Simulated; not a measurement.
# Neighbours in TiPt, shell by shell

TiPt in the cubic space group Pm3̄m, with a = 3.140 Å. Cell and atoms were relaxed with PBEsol.

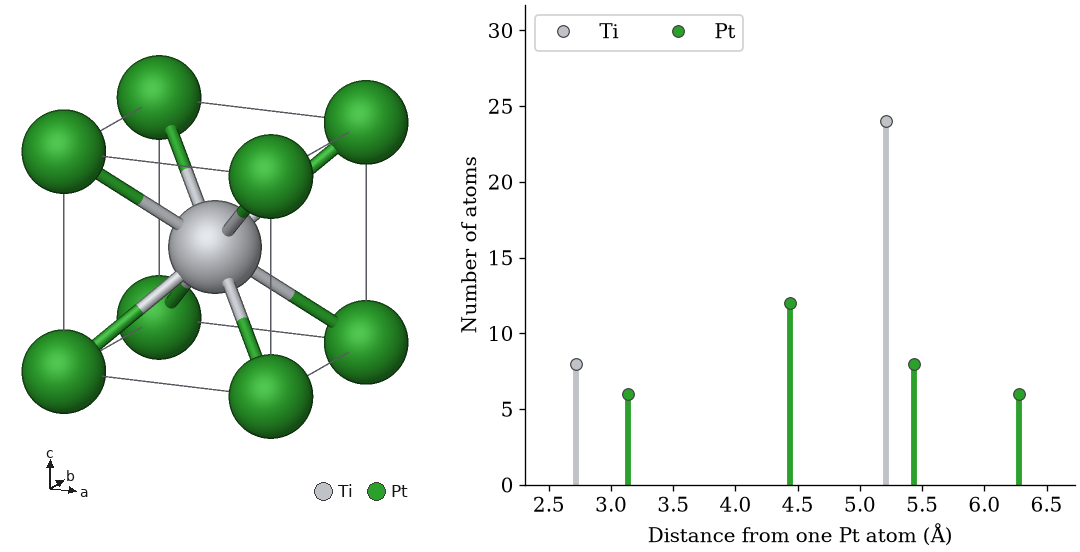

Counting outward from one Pt, the atoms come in shells: 8 Ti at 2.72 Å, 6 Pt at 3.14 Å, 12 Pt at 4.44 Å and 24 Ti at 5.21 Å. A pair distribution function has its peaks at these distances, each broadened by the atoms' motion. The nearest other Pt atoms lie 3.14 Å away, 1.15 times as far as the first shell.

| distance (Å) | element | atoms |
| --- | --- | --- |
| 2.719 | Ti | 8 |
| 3.140 | Pt | 6 |
| 4.440 | Pt | 12 |
| 5.207 | Ti | 24 |
| 5.438 | Pt | 8 |
| 6.280 | Pt | 6 |

Run time: 5 s on 4 threads of Arm Neoverse V2, shared host (cell relaxation, PBEsol, TiPt, 2 atoms, k-mesh 16×16×16, cutoff 420 eV).
